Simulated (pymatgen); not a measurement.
# BaMn₂Sb₂ seen with X-rays and with neutrons

BaMn₂Sb₂, tetragonal, space group I4/mmm (No. 139), with a = 4.530 Å and c = 12.944 Å (computed by DFT). The two patterns below are simulations from the same structure, for Cu Kα₁ radiation (1.5406 Å) and neutrons of 1.225 Å (without magnetic scattering). The axis Q = 4π sin θ/λ doesn’t depend on the wavelength, so lines of the same planes stand at the same place.

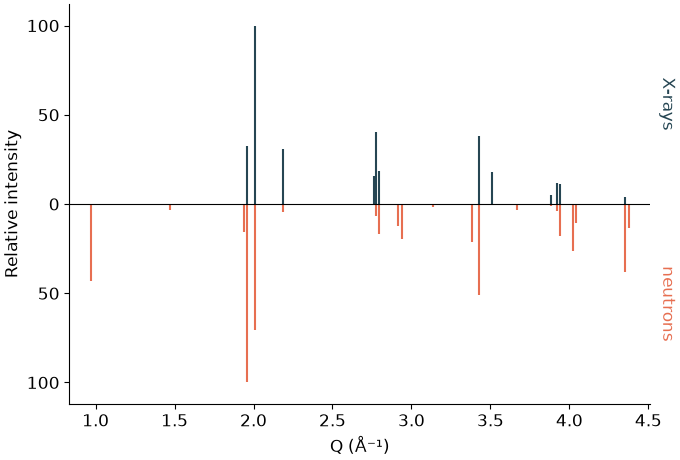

In the range that both cover, (103) (d = 3.124 Å) is the strongest line with X-rays and (110) (d = 3.203 Å) with neutrons. (110) goes from 32 % with X-rays to 100 % with neutrons. (200) goes from 40 % with X-rays to 7 % with neutrons. X-rays scatter from electrons, so Ba with 56 of them outweighs Mn with 25, and the atoms' scattering falls off towards high Q. Neutrons scatter from nuclei, without such a fall-off, and with scattering lengths that have nothing to do with the number of electrons: 5.1 fm for Ba, 5.6 fm for Sb and −3.7 fm for Mn. The negative sign of Mn means a phase opposite to that of the other nuclei. The X-ray pattern was computed with B factors of 1.1 to 1.3 Å², the neutron pattern with the atoms at rest. Both patterns are scaled to their strongest line in the range shown; lines under about 2 % are missing.

What the underlying runs cost (pymatgen, BaMn2Sb2), all on 1 thread of Arm Neoverse V2, shared host:

| run | wall time |
| --- | --- |
| X-ray powder pattern | 1.5 s |
| neutron powder pattern | 1.2 s |
